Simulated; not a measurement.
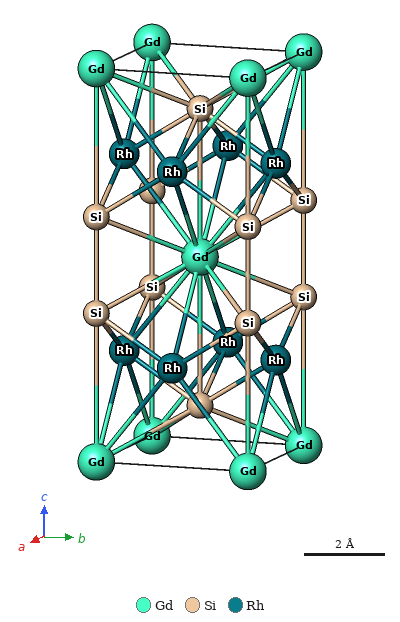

Fig. 1: The structure (ball-and-stick view of the cell of the calculation, seen slightly off an axis).

# Run report: GdRh₂Si₂, single-point calculation

GdRh₂Si₂ (10 atoms in the cell), computed with DFT PBE, scalar-relativistic, plane waves, PAW, spin-polarised.

The structure derives from a Materials Project entry. Figures and captions count atoms from 1; the log counts them from 0 in places.

**The input**
```yaml
crystal:
  lattice:
    - [4.0704016271, 0.0, 0.0]
    - [0.0, 4.0704016271, 0.0]
    - [0.0, 0.0, 10.0631089405]
  atoms:
    - { symbol: Gd, position: [0.0, 0.0, 0.0], spin: 7.0 }
    - { symbol: Si, position: [0.0, 0.0, 0.6227322768] }
    - { symbol: Si, position: [0.0, 0.0, 0.3772677232] }
    - { symbol: Rh, position: [0.0, 0.5, 0.25] }
    - { symbol: Rh, position: [0.5, 0.0, 0.25] }
    - { symbol: Gd, position: [0.5, 0.5, 0.5], spin: 7.0 }
    - { symbol: Si, position: [0.5, 0.5, 1.1227322768] }
    - { symbol: Si, position: [0.5, 0.5, 0.8772677232] }
    - { symbol: Rh, position: [0.5, 1.0, 0.75] }
    - { symbol: Rh, position: [1.0, 0.5, 0.75] }
basis:
  ecutwfc: 420
  ecutrho_ratio: 4
kpoints:
  mp_grid: { grid: [8, 8, 4] }
hamiltonian:
  xc: pbe
scf:
  occupations: { method: gaussian, width: 0.05 }
  lower_state_search: "off"
output:
  forces: true
  stress: true
  eigenvalues: true
  populations: true
magnetization:
  spin_polarized: true
```

Hardware: 4 threads of Arm Neoverse V2, 24 GiB of memory available, shared host.

Launched with:
```bash
dft run input.yaml --threads 4 --pin off --max-ram 10240MiB --backend cpu --events-out ev --progress --plain --runs-dir out
```

**What the program printed**
```
Gd: projections on atomic orbitals take those of the free atom [Kr 4d10] 4f7 5s2 5p6 5d1 6s2, of charge +0.00 (hamiltonian.pseudopotentials.projection_atoms); the dataset's partial waves leave at most 2.5e-4 of an orbital's norm unspanned inside its sphere
Engine: dft, aarch64-unknown-linux-gnu
Pseudopotentials: kind: paw
Pseudopotential: Gd, paw, valence charge 18, recommended cutoff 420 eV (normal), Gd.paw
Pseudopotential: Si, paw, valence charge 4, recommended cutoff 420 eV (normal), Si.paw
Pseudopotential: Rh, paw, valence charge 17, recommended cutoff 420 eV (normal), Rh.paw
Functional definition: PBE
  parameter kappa = 0.804
  parameter beta = 0.06672455060314922
  exchange = pbe_x(kappa = kappa, mu = beta*pi^2/3)
  correlation = pbe_c(beta = beta)
Crystal: 10 atoms, lattice volume = 166.727 Å³
Basis set: ecut = 420 eV, 3273 PW (Γ), exchange–correlation on 60×60×144 points (8 copies of the dense FFT grid, shifted against one another)
Bands: 81, of which v1, the nominal top of the filled ones, is band 60 counted from 1 (59 counted from 0)
Symmetry: 32 space group operations
Space group: I4/mmm (ITA 139), of the structure as read, at distance tolerance 5.5e-5 Å
Magnetic group: BNS 139.531 (UNI 1191), of the structure as read, at distance tolerance 5.5e-5 Å
k-points: 45 of 256
Non-local potential: Gd, projectors of the file, l = 0: 3, l = 1: 2, l = 2: 2, l = 3: 3
Non-local potential: Si, projectors of the file, l = 0: 2, l = 1: 2, l = 2: 2
Non-local potential: Rh, projectors of the file, l = 0: 3, l = 1: 2, l = 2: 2, l = 3: 1
PAW form: soft (Blöchl's): semilocal exchange-correlation on the pseudo side does not see the compensation charge
PAW one-centre angular grid: Gd, 590 points (default); XC on 64 Gauss nodes
PAW one-centre angular grid: Si, 110 points (default); XC on 64 Gauss nodes
PAW one-centre angular grid: Rh, 590 points (default); XC on 64 Gauss nodes
Initial density: superposition of atomic densities (chi_scale 0.1, normalization cell, long waves kept (reshape's long-wave potential 0.00 eV rms))
Starting moments: Σ|m| = 14 μB on 2 of 10 sites
Initial wavefunctions: pseudopotential atomic-orbital guess
Functional: x = pbe(κ = 0.804, μ = 0.2195149727645171), c = pbe(β = 0.06672455060314922)
SCF iter   1: F=—  HF=-46850.288641 eV  |F-HF|=—  |Δ(HF+E_count)|=         —  Δρ=5.02e-1 (↑2.23e-1 ↓5.02e-1)  dr2=1.22e3  dr2_m=4.58e1  M=1.677 μB ∫|m|=2.170 μB  β_m=0.03  ethr=3.10e-3  ⟨swp⟩=6.0  Hψ=26986  notcnv=0  defer=40
Mixer restart at iter 1: flushing history
preconditioner: auto → Kerker (q_TF=auto, 2.583 Å⁻¹)  [metal: Δε(μ)=0.020 eV  Ē_g=8.401 eV  σ=0.050 eV  W_gap=0.22  n_scr=56 (ndim 8)  ℏωp=26.4 eV  f_vac=0.000  D(μ)=8.79/eV (n_scr^D=76)]
spin=Collinear: Kerker preconditioning applied to the charge; magnetization (m = ρ↑ − ρ↓) channel mixes plain (no charge-response kernel on spin).
SCF iter   2: F=—  HF=-46834.698252 eV  |F-HF|=—  |Δ(HF+E_count)|=    1.56e1  Δρ=1.64e-1 (↑1.64e-1 ↓1.58e-1)  dr2=8.41e1  dr2_m=2.86e1  M=13.445 μB ∫|m|=13.704 μB  β_m=1.00  ethr=3.10e-3  ⟨swp⟩=3.0  Hψ=13575  notcnv=0  defer=1074
SCF iter   3: F=—  HF=-46836.582329 eV  |F-HF|=—  |Δ(HF+E_count)|=    1.88e0  Δρ=5.86e-1 (↑1.19e-1 ↓5.86e-1)  dr2=9.90e2  dr2_m=1.04e2  M=1.081 μB ∫|m|=1.490 μB  β_m=0.03  ethr=3.10e-3  ⟨swp⟩=3.7  Hψ=17592  notcnv=0  defer=823
Mixer restart at iter 3: flushing history
SCF iter   4: F=—  HF=-46823.289133 eV  |F-HF|=—  |Δ(HF+E_count)|=    1.33e1  Δρ=5.82e-2 (↑5.82e-2 ↓3.25e-2)  dr2=1.83e1  dr2_m=9.39e-1  M=12.503 μB ∫|m|=12.707 μB  β_m=1.00  ethr=3.10e-3  ⟨swp⟩=2.9  Hψ=12653  notcnv=0  defer=959
SCF iter   5: F=—  HF=-46826.708101 eV  |F-HF|=—  |Δ(HF+E_count)|=    3.42e0  Δρ=5.16e-2 (↑5.16e-2 ↓1.90e-2)  dr2=1.07e1  dr2_m=6.64e-1  M=12.511 μB ∫|m|=12.641 μB  β_m=1.00  ethr=3.10e-3  ⟨swp⟩=2.3  Hψ=12768  notcnv=0  defer=827
SCF iter   6: F=—  HF=-46828.354390 eV  |F-HF|=—  |Δ(HF+E_count)|=    1.65e0  Δρ=4.74e-2 (↑4.74e-2 ↓4.63e-2)  dr2=3.95e-1  dr2_m=3.28e0  M=13.768 μB ∫|m|=13.844 μB  β_m=1.00  ethr=3.10e-3  ⟨swp⟩=2.1  Hψ=7428  notcnv=0  defer=827
SCF iter   7: F=—  HF=-46827.975347 eV  |F-HF|=—  |Δ(HF+E_count)|=   3.79e-1  Δρ=1.66e-2 (↑6.99e-3 ↓1.66e-2)  dr2=4.37e-1  dr2_m=1.42e-1  M=14.177 μB ∫|m|=14.259 μB  β_m=1.00  ethr=3.29e-4  ⟨swp⟩=2.6  Hψ=13899  notcnv=0  defer=830
SCF iter   8: F=—  HF=-46828.922157 eV  |F-HF|=—  |Δ(HF+E_count)|=   9.47e-1  Δρ=7.80e-3 (↑6.18e-3 ↓7.80e-3)  dr2=3.44e-1  dr2_m=1.37e-3  M=14.262 μB ∫|m|=14.358 μB  β_m=0.30  ethr=3.29e-4  ⟨swp⟩=2.6  Hψ=11070  notcnv=0  defer=830
Mixer restart at iter 8: flushing history
spin-set hold released at iteration 8 (site moments contracting): the magnetisation degrees of freedom join the quasi-Newton model from the next iteration; the mixer history was flushed
SCF iter   9: F=—  HF=-46829.607517 eV  |F-HF|=—  |Δ(HF+E_count)|=   6.85e-1  Δρ=2.44e-3 (↑2.44e-3 ↓2.16e-3)  dr2=4.53e-2  dr2_m=1.46e-4  M=14.197 μB ∫|m|=14.299 μB  β_m=0.64  ethr=2.87e-4  ⟨swp⟩=2.7  Hψ=11271  notcnv=0  defer=830
SCF iter  10: F=—  HF=-46830.575696 eV  |F-HF|=—  |Δ(HF+E_count)|=   9.68e-1  Δρ=9.23e-3 (↑8.17e-3 ↓9.23e-3)  dr2=5.68e-1  dr2_m=2.56e-3  M=14.320 μB ∫|m|=14.411 μB  β_m=0.50  ethr=3.77e-5  ⟨swp⟩=4.0  Hψ=16935  notcnv=0  defer=814
SCF iter  11: F=—  HF=-46830.346364 eV  |F-HF|=—  |Δ(HF+E_count)|=   2.29e-1  Δρ=2.28e-3 (↑9.30e-4 ↓2.28e-3)  dr2=2.19e-2  dr2_m=9.17e-4  M=14.257 μB ∫|m|=14.353 μB  β_m=0.55  ethr=3.77e-5  ⟨swp⟩=3.4  Hψ=14322  notcnv=0  defer=810
SCF iter  12: F=—  HF=-46830.341597 eV  |F-HF|=—  |Δ(HF+E_count)|=   4.77e-3  Δρ=4.63e-4 (↑3.31e-4 ↓4.63e-4)  dr2=1.55e-3  dr2_m=3.71e-5  M=14.240 μB ∫|m|=14.337 μB  β_m=0.70  ethr=1.82e-5  ⟨swp⟩=2.1  Hψ=10853  notcnv=0  defer=805
SCF iter  13: F=—  HF=-46830.341348 eV  |F-HF|=—  |Δ(HF+E_count)|=   2.49e-4  Δρ=2.08e-4 (↑1.64e-4 ↓2.08e-4)  dr2=2.53e-4  dr2_m=8.75e-6  M=14.236 μB ∫|m|=14.333 μB  β_m=0.85  ethr=1.29e-6  ⟨swp⟩=2.0  Hψ=11199  notcnv=0  defer=805
SCF iter  14: F=—  HF=-46830.341414 eV  |F-HF|=—  |Δ(HF+E_count)|=   6.56e-5  Δρ=3.18e-4 (↑1.22e-4 ↓3.18e-4)  dr2=3.37e-4  dr2_m=3.15e-5  M=14.233 μB ∫|m|=14.330 μB  β_m=0.93  ethr=2.11e-7  ⟨swp⟩=2.0  Hψ=10459  notcnv=0  defer=805
SCF iter  15: F=—  HF=-46830.341391 eV  |F-HF|=—  |Δ(HF+E_count)|=   2.28e-5  Δρ=1.41e-4 (↑3.31e-5 ↓1.41e-4)  dr2=3.97e-5  dr2_m=9.82e-6  M=14.233 μB ∫|m|=14.331 μB  β_m=0.83  ethr=2.11e-7  ⟨swp⟩=1.9  Hψ=7500  notcnv=0  defer=805
SCF iter  16: F=—  HF=-46830.341364 eV  |F-HF|=—  |Δ(HF+E_count)|=   2.69e-5  Δρ=2.35e-5 (↑1.69e-5 ↓2.35e-5)  dr2=3.18e-6  dr2_m=3.98e-7  M=14.234 μB ∫|m|=14.332 μB  β_m=0.92  ethr=3.31e-8  ⟨swp⟩=1.6  Hψ=8590  notcnv=0  defer=805
SCF iter  17: F=-46830.341364 eV  HF=-46830.341364 eV  |F-HF|=3.16e-8  |Δ(HF+E_count)|=   3.13e-7  Δρ=5.03e-6 (↑5.03e-6 ↓4.73e-6)  dr2=6.65e-8  dr2_m=2.99e-8  M=14.235 μB ∫|m|=14.332 μB  ethr=8.33e-11  ⟨swp⟩=11.2  Hψ=39964  notcnv=0
SCF 1 converged in 17 iterations: F = -46830.341364 eV  dr2 = 6.65e-8
  greatest PAW one-centre occupation: 1.000 electrons in one spin orbital (limit 2), on the Rh atom at site 9 (counted from 0), in its partial waves of l = 0
```

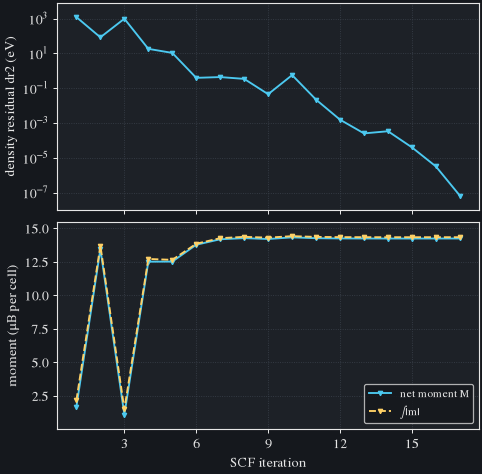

Fig. 2: Convergence of the self-consistent field: density residual dr2 and magnetic moment against the SCF iteration. The residual falls unevenly and jumps up by a factor of two or more 2 times on the way down. The net moment goes from 1.7 to 14.2 μB per cell, with excursions between 1.1 and 14.3 on the way.

```
SCF converged after 17 iterations
Magnetization: 14.2346 μB (67.1173 up, 52.8827 down)
Absolute magnetization: 14.3327 μB (∫|ρ↑−ρ↓|, with the PAW one-centre terms)
Spin contamination: 0.0743 ħ² per cell (⟨S²⟩ above its minimum at these occupations)
Per-site moments (μB) at R_I (Å): [(6.981553950941216, 1.2919535783756877), (-0.0035226407792523767, 0.9919109353922921), (-0.003522640779251814, 0.9919109353922922), (0.015137125567172097, 0.9919109353922921), (0.015137125567172161, 0.9919109353922921), (6.981553950941216, 1.2919535783756877), (-0.003522640779252905, 0.9919109353922921), (-0.0035226407792510648, 0.9919109353922922), (0.01513712556717214, 0.9919109353922921), (0.01513712556717209, 0.9919109353922921)]
Free energy (F): -46830.341364 eV
Harris-Foulkes:  -46830.341364 eV  (|F-HF|=3.16e-8)
Internal energy: -46830.335108 eV  (E = F + TS)
E sigma→0 (E₀):  -46830.338236 eV
Entropy (-TS):   -0.006256 eV (-0.626 meV/atom)
Fermi energy:    15.869355 eV
--- Per-component energies (eV) ---
  E_band       = -561.445244
  E_kinetic    = 3279.960381
  E_local      = -13061.802371  (includes V_loc(G=0)·N_el)
  E_nonlocal   = 2093.237015
  E_hartree    = 5125.586535
  E_xc         = -1585.536120
  E_vxc        = -1821.429665  (∫ρ·V_xc dr)
  E_paw        = -29297.512945  (= ΣΔE_a)
  E_vpaw       = -1302.600922  (= ΣTr[D̂ρ^β])
  E_aug_tail   = 0.003574  (compensation charges beyond the density's cutoff)
  E_ewald      = -13384.271176
  E_smearing   = -0.006256  (= −TS)
  E_closure    = -0.000000  (closes the sum)
  Σ components = -46830.341364   (vs F -46830.341364, Δ=0.00e0)
--- Forces (eV/Å), atoms counted from 1 ---
  atom   1  Gd     0.00000000    -0.00000000    -0.00000000
  atom   2  Si    -0.00000000    -0.00000000    -0.01124338
  atom   3  Si     0.00000000     0.00000000     0.01124338
  atom   4  Rh     0.00000000    -0.00000000     0.00000000
  atom   5  Rh    -0.00000000     0.00000000    -0.00000000
  atom   6  Gd     0.00000000    -0.00000000    -0.00000000
  atom   7  Si    -0.00000000    -0.00000000    -0.01124338
  atom   8  Si     0.00000000     0.00000000     0.01124338
  atom   9  Rh     0.00000000    -0.00000000     0.00000000
  atom  10  Rh    -0.00000000     0.00000000    -0.00000000
  max |Σ_I F_I| component: 7.37e-18 eV/Å
--- Stress (GPa, compression-positive) ---
       -0.001257      -0.000000       0.000000
       -0.000000      -0.001257       0.000000
        0.000000       0.000000      -0.016577
  P = ⅓ Tr σ = -0.0064 GPa (-0.064 kbar)
--- Band table (eV; the first three rows and the last of 90) ---
  k-point 0 ↑: bands = ["-62.9057", "-62.9057", "-62.8736", "-62.8736", "-30.9410", "-30.9410", "-30.9410", "-30.9410", "-30.7589", "-30.7589", "-30.7589", "-30.7589", "-30.7570", "-30.7546", "-30.7124", "-30.7123", "-29.0147", "-29.0115", "-6.4600", "-6.4399", "-6.4241", "-6.4241", "-6.4218", "-6.4218", "5.1089", "6.1265", "6.6794", "8.0748", "9.6065", "9.8496", "11.0180", "11.0180", "11.0997", "11.0997", "11.1193", "11.1945", "11.2961", "11.3903", "11.3903", "11.4160", "11.4417", "11.4417", "11.4609", "11.4696", "11.4774", "11.4774", "11.4887", "11.5888", "11.6915", "11.6915", "12.2298", "12.7402", "12.8425", "13.0982", "13.0982", "13.3438", "13.3438", "13.8746", "14.0323", "14.5783", "14.6073", "14.9257", "14.9257", "15.2097", "15.5557", "15.5557", "15.7778", "15.8236", "15.8238", "17.1077", "18.1102", "18.1602", "18.1602", "18.4544", "19.2415", "19.2415", "19.6161", "19.7152", "19.9238", "20.0281", "21.2964"]
  k-point 1 ↑: bands = ["-62.9057", "-62.9057", "-62.8736", "-62.8736", "-30.9410", "-30.9410", "-30.9410", "-30.9410", "-30.7589", "-30.7589", "-30.7589", "-30.7589", "-30.7567", "-30.7549", "-30.7124", "-30.7123", "-29.0142", "-29.0120", "-6.4570", "-6.4429", "-6.4238", "-6.4238", "-6.4221", "-6.4221", "5.2003", "5.8381", "6.9948", "7.8839", "9.7141", "9.8726", "11.0251", "11.0251", "11.0800", "11.0800", "11.1277", "11.1797", "11.3333", "11.4081", "11.4081", "11.4221", "11.4381", "11.4381", "11.4595", "11.4780", "11.4833", "11.5049", "11.5049", "11.5726", "11.6595", "11.6595", "12.2412", "12.6340", "12.8493", "13.1326", "13.1326", "13.3072", "13.3072", "13.5874", "14.2866", "14.5943", "14.6063", "15.0013", "15.0013", "15.4450", "15.4450", "15.4547", "15.5841", "15.8237", "15.8237", "16.8688", "18.1579", "18.3373", "18.3373", "18.4010", "19.1668", "19.1668", "19.5995", "19.8011", "20.1304", "20.5658", "20.8293"]
  k-point 2 ↑: bands = ["-62.9057", "-62.9057", "-62.8736", "-62.8736", "-30.9410", "-30.9410", "-30.9410", "-30.9410", "-30.7589", "-30.7589", "-30.7589", "-30.7589", "-30.7558", "-30.7558", "-30.7123", "-30.7123", "-29.0131", "-29.0131", "-6.4500", "-6.4500", "-6.4229", "-6.4229", "-6.4229", "-6.4229", "5.4602", "5.4602", "7.4667", "7.4667", "9.8549", "9.8549", "11.0470", "11.0470", "11.0470", "11.0470", "11.1508", "11.1508", "11.4218", "11.4218", "11.4276", "11.4276", "11.4276", "11.4276", "11.4389", "11.4389", "11.5307", "11.5307", "11.5817", "11.5817", "11.5817", "11.5817", "12.3479", "12.3479", "13.1553", "13.1553", "13.2186", "13.2186", "13.2186", "13.2186", "14.6029", "14.6029", "14.8335", "14.8335", "15.2064", "15.2064", "15.2064", "15.2064", "15.8237", "15.8237", "16.2732", "16.2732", "18.2766", "18.2766", "18.7769", "18.7769", "18.7769", "18.7769", "19.7116", "19.7116", "20.6389", "20.6389", "20.9593"]
  k-point 44 ↓: bands = ["-62.8754", "-62.8754", "-62.8754", "-62.8754", "-30.9508", "-30.9508", "-30.9506", "-30.9506", "-30.7259", "-30.7259", "-30.7259", "-30.7259", "-30.7196", "-30.7196", "-30.7196", "-30.7196", "-25.9351", "-25.9351", "-4.3380", "-4.3380", "-4.3380", "-4.3380", "-4.2098", "-4.2098", "6.5972", "6.5972", "8.5774", "8.5774", "10.3589", "10.3589", "10.3589", "10.3589", "12.2950", "12.2950", "12.4521", "12.4521", "12.4807", "12.4807", "12.4807", "12.4807", "12.7028", "12.7028", "12.7028", "12.7028", "13.5814", "13.5814", "14.0589", "14.0589", "14.0643", "14.0643", "14.5532", "14.5532", "14.5532", "14.5532", "16.5149", "16.5149", "16.5149", "16.5149", "16.6382", "16.6382", "16.6578", "16.6578", "16.6578", "16.6578", "16.6701", "16.6701", "16.6701", "16.6701", "16.7088", "16.7088", "16.7237", "16.7237", "19.0207", "19.0207", "20.5940", "20.5940", "21.3948", "21.3948", "21.5968", "21.5968", "21.8333"]
--- Löwdin populations: 10 sites ---
  site symbol       q [e]    m [muB]
     0     Gd     17.7173     7.0977
     1     Si      4.1139    -0.0041
     2     Si      4.1139    -0.0041
     3     Rh     16.8353     0.0146
     4     Rh     16.8353     0.0146
     5     Gd     17.7173     7.0977
     6     Si      4.1139    -0.0041
     7     Si      4.1139    -0.0041
     8     Rh     16.8353     0.0146
     9     Rh     16.8353     0.0146
  spilling = 0.006408 (of n_electrons = 120.000000)
```

**File populations.tsv**
```
# site	symbol	l	j	q_up	q_dn
# orbitals = lowdin
# n_electrons = 120.000000
# spilling = 0.006408
# projection_atom_Gd: [Kr 4d10] 4f7 5s2 5p6 5d1 6s2
0	Gd	0_5S	-	0.983087	0.985974
0	Gd	0_6S	-	0.235933	0.221205
0	Gd	1_5P	-	2.992340	2.987088
0	Gd	2_5D	-	1.202891	0.990643
0	Gd	3_4F	-	6.993261	0.124864
1	Si	0_3S	-	0.619700	0.627730
1	Si	1_3P	-	1.435163	1.431273
2	Si	0_3S	-	0.619700	0.627730
2	Si	1_3P	-	1.435163	1.431273
3	Rh	0_4S	-	0.989364	0.989298
3	Rh	0_5S	-	0.256491	0.260139
3	Rh	1_4P	-	2.992105	2.991817
3	Rh	2_4D	-	4.186972	4.169073
4	Rh	0_4S	-	0.989364	0.989298
4	Rh	0_5S	-	0.256491	0.260139
4	Rh	1_4P	-	2.992105	2.991817
4	Rh	2_4D	-	4.186972	4.169073
5	Gd	0_5S	-	0.983087	0.985974
5	Gd	0_6S	-	0.235933	0.221205
5	Gd	1_5P	-	2.992340	2.987088
5	Gd	2_5D	-	1.202891	0.990643
5	Gd	3_4F	-	6.993261	0.124864
6	Si	0_3S	-	0.619700	0.627730
6	Si	1_3P	-	1.435163	1.431273
7	Si	0_3S	-	0.619700	0.627730
7	Si	1_3P	-	1.435163	1.431273
8	Rh	0_4S	-	0.989364	0.989298
8	Rh	0_5S	-	0.256491	0.260139
8	Rh	1_4P	-	2.992105	2.991817
8	Rh	2_4D	-	4.186972	4.169073
9	Rh	0_4S	-	0.989364	0.989298
9	Rh	0_5S	-	0.256491	0.260139
9	Rh	1_4P	-	2.992105	2.991817
9	Rh	2_4D	-	4.186972	4.169073
```

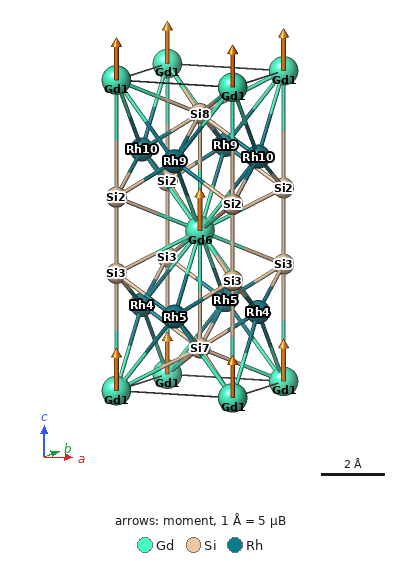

Fig. 3: Magnetic moments of the sites as orange arrows (ball-and-stick view of the cell of the calculation, seen slightly off an axis; atoms are numbered from 1 in the order of the input); small moments hardly show. The run is collinear, so the axis drawn is arbitrary. Site moments: Gd1, Gd6 (6.98 μB). They are counted near the atoms and needn't add up to the moment of the cell.

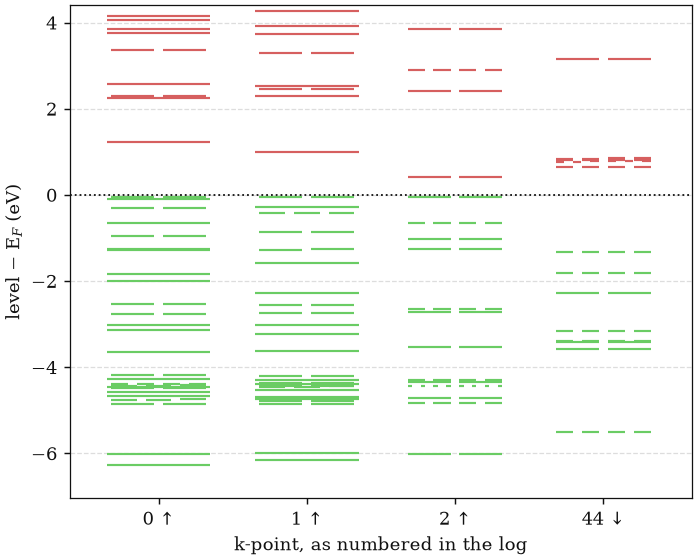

Fig. 4: Kohn–Sham levels near the Fermi level (dotted) at the few k-points that the log prints; levels within 0.02 eV of each other stand side by side. The system is metallic on the full mesh.

**Key numbers**

| quantity | value |
| --- | --- |
| outcome | converged |
| space group (tolerance 0.01 Å) | I4/mmm (139) |
| electrons treated | 120 |
| free energy | −46830.3414 eV |
| Fermi energy | 15.869 eV |
| gap on the k-point mesh | none (metallic) |
| net moment of the cell | 14.23 μB |
| integrated absolute moment | 14.33 μB |
| pressure | −0.01 GPa |
| largest force (length of the vector) | 0.011 eV/Å |
| wall time | 36 s (CPU time 2.4 min) |
| peak memory | 1.2 GiB |
